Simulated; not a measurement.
**GaAs (F-43m): SCF with some post-processing from a Python script**

The task is an SCF with some post-processing, for GaAs (F-43m).

Computed with an electronic-structure code, driven from Python. Level of theory: DFT RPBE, plane waves, PAW.

**The experiment to reproduce.**

“Evidence of valence band perturbations in GaAsN/GaAs(001): A combined variable-angle spectroscopic ellipsometry and modulated photoreflectance investigation”, 2008, arxiv:0805.2212 reports, for a bulk crystal of GaAs at 300 K: band gap 1.412 ± 0.01 eV (direct).

How close the calculation comes is told below.

**1. The system**

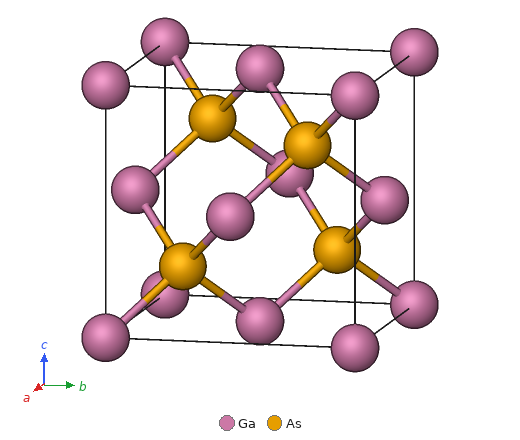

The structure that the script starts from, seen slightly off an axis (gallium pink, arsenic amber). The cell is the conventional one. Atoms on cell faces are repeated.

No structure file is read: the coordinates are typed or built in the script.

**2. The code**

The input, gaas.py:

```python
"""Bonding analysis of GaAs."""

import itertools
import warnings

import dft
import numpy as np
from pymatgen.core import Structure

OCCUPATIONS = "fixed"
TOLERANCE = 1e-06
FUNCTIONAL = "rpbe"
K_LENGTH = 14

warnings.simplefilter("ignore", dft.DeckWarning)

system = (
    dft.Lattice.fcc(5.6537)
    .space_group(216)
    .atom("Ga", (0.0, 0.0, 0.0))
    .atom("As", (0.25, 0.25, 0.75))
    .primitive()
)

setup = (
    system.calculation()
    .occupations(OCCUPATIONS)
    .scf(tolerance=TOLERANCE)
    .accuracy("medium")
    .functional(FUNCTIONAL)
    .kpoints(length=K_LENGTH)
    .basis(16 * dft.Ha, xc_grid=3)
    .density()
    .band_table()
)
def show(event):
    row = event["data"]
    if event["event"] == "scf_iter" and row.get("harris_foulkes_ev") is not None:
        print(f"  iteration {row['iter']:3d}  Harris-Foulkes {row['harris_foulkes_ev']:.5f} eV  residual {row['dr2_ev']:.2e}")


done = setup.session().plan().execute(on_event=show)
rep = done.report

print(f"free energy      {rep['free_energy_ev']:.5f} eV")
print(f"per atom         {rep['free_energy_ev'] / len(done.lattice.sites):.5f} eV")
print(f"SCF iterations   {rep['n_iterations']}  (converged: {rep['converged']})")

# valence electrons inside a sphere about each atom
rho = done.density()
total = sum(channel.density_e_per_ang3 for channel in rho.channels[:2])
grid_cell = np.asarray(rho.fft_grid_basis) @ done.lattice.cell_ang
mesh = np.stack(np.meshgrid(*[np.arange(n) / n for n in rho.dims], indexing="ij"), axis=-1)
for site in done.lattice.sites:
    offset = mesh - site.position_ang @ np.linalg.inv(grid_cell)
    offset -= offset.round()
    distance = np.min([np.linalg.norm((offset + shift) @ grid_cell, axis=-1) for shift in itertools.product((-1, 0, 1), repeat=3)], axis=0)
    inside = [total[distance < radius].sum() * rho.cell_volume_ang3 / total.size for radius in (0.8, 1.0, 1.2)]
    print(site.symbol, "electrons within 0.8, 1.0, 1.2 A:", np.round(inside, 2))

final = Structure(done.lattice.cell_ang, [s.symbol for s in done.lattice.sites], [s.position_frac for s in done.lattice.sites])
# count neighbours out to a fixed multiple of the shortest distance
for index, (site, neighbours) in enumerate(zip(final, final.get_all_neighbors(5.5))):
    first = min(n.nn_distance for n in neighbours)
    shell = [n for n in neighbours if n.nn_distance < 1.15 * first]
    mean = sum(n.nn_distance for n in shell) / len(shell)
    print(f"atom {index} {site.specie.symbol}: {len(shell)} neighbours within 1.15 of the shortest distance, mean {mean:.3f} A")

# direct or indirect, as far as the mesh can tell
levels = np.array(rep["eigenvalues_ev"])
filled = round(rep["n_electrons"] / 2)
top, bottom = levels[:, filled - 1], levels[:, filled]
print("top of band", filled, "at k =", rep["kpoints_frac"][top.argmax()], f"{top.max():.4f} eV")
print("bottom of band", filled + 1, "at k =", rep["kpoints_frac"][bottom.argmin()], f"{bottom.min():.4f} eV")
print(f"gap by band count {bottom.min() - top.max():.3f} eV, least direct gap {(bottom - top).min():.3f} eV")

for term in (dft.EnergyTerm.SMEARING, dft.EnergyTerm.DISPERSION):
    print(f"F without {term.name.lower()}: {dft.free_energy_without(rep, term):.5f} eV")
```

**3. Running it**

Started as:

```sh
python gaas.py
```

Standard output:

```text
  iteration   1  Harris-Foulkes -8651.10397 eV  residual 3.24e-03
  iteration   2  Harris-Foulkes -8651.10320 eV  residual 4.93e-04
  iteration   3  Harris-Foulkes -8651.10321 eV  residual 1.34e-04
  iteration   4  Harris-Foulkes -8651.10329 eV  residual 1.94e-05
  iteration   5  Harris-Foulkes -8651.10330 eV  residual 1.12e-06
  iteration   6  Harris-Foulkes -8651.10330 eV  residual 5.41e-08
free energy      -8651.10330 eV
per atom         -4325.55165 eV
SCF iterations   6  (converged: True)
Ga electrons within 0.8, 1.0, 1.2 A: [ 9.59 10.54 11.43]
As electrons within 0.8, 1.0, 1.2 A: [10.63 11.98 13.27]
atom 0 Ga: 4 neighbours within 1.15 of the shortest distance, mean 2.448 A
atom 1 As: 4 neighbours within 1.15 of the shortest distance, mean 2.448 A
top of band 14 at k = [0.0, 0.0, 0.0] 8.3375 eV
bottom of band 15 at k = [0.0, 0.0, 0.0] 8.9716 eV
gap by band count 0.634 eV, least direct gap 0.634 eV
F without smearing: -8651.10330 eV
F without dispersion: -8651.10330 eV
```

Run time: 1 s. Hardware: 1 thread of Intel Xeon 6975P-C (Granite Rapids), shared host; peak memory 0.41 GiB.

Lines on the test bed's own set-up are left out of the output.

**4. What the engine kept of the run**

From the engine's report, whether the script printed it or not:

```
                                                                  item        value
                                                     SCF cycles in all            6
                                                       k-points solved            8
                                                           plane waves          941
                                                                 bands           18
                                                     valence electrons           28
                                                      free energy (eV)  -8651.10330
                                                      Fermi level (eV)        8.338
lowest empty less highest filled level on the mesh, by band count (eV)        0.634
```

**5. What came out**

```
       quantity                               value
    free energy  -8651.1033 eV (-4325.5517 eV/atom)
gap on the mesh                             0.63 eV
```

**Reading.** On the mesh the gap is 0.63 eV; the true edges may lie between its points. Against the measured gap of GaAs, 1.412 eV (direct; 300 K; “Evidence of valence band perturbations in GaAsN/GaAs(001): A combined variable-angle spectroscopic ellipsometry and modulated photoreflectance investigation”, 2008, arxiv:0805.2212), the calculated 0.63 eV is off by -55.1 %. 3 values of this kind are on record (1.412 to 1.51 eV); this one was drawn at random among those near their median, those with a stated uncertainty first. Semilocal functionals underestimate gaps, which is the main cause of such a shortfall; excitons and temperature, left out, lower measured gaps and so can't explain it. The computed bands are complete only to about 3.7 eV above the Fermi level. Energy and stress may still move on a finer k-point mesh. Grid values close to the nuclei reflect the PAW or pseudopotential construction, not the all-electron fields. Levels are Kohn-Sham eigenvalues on this mesh, without spin-orbit coupling.
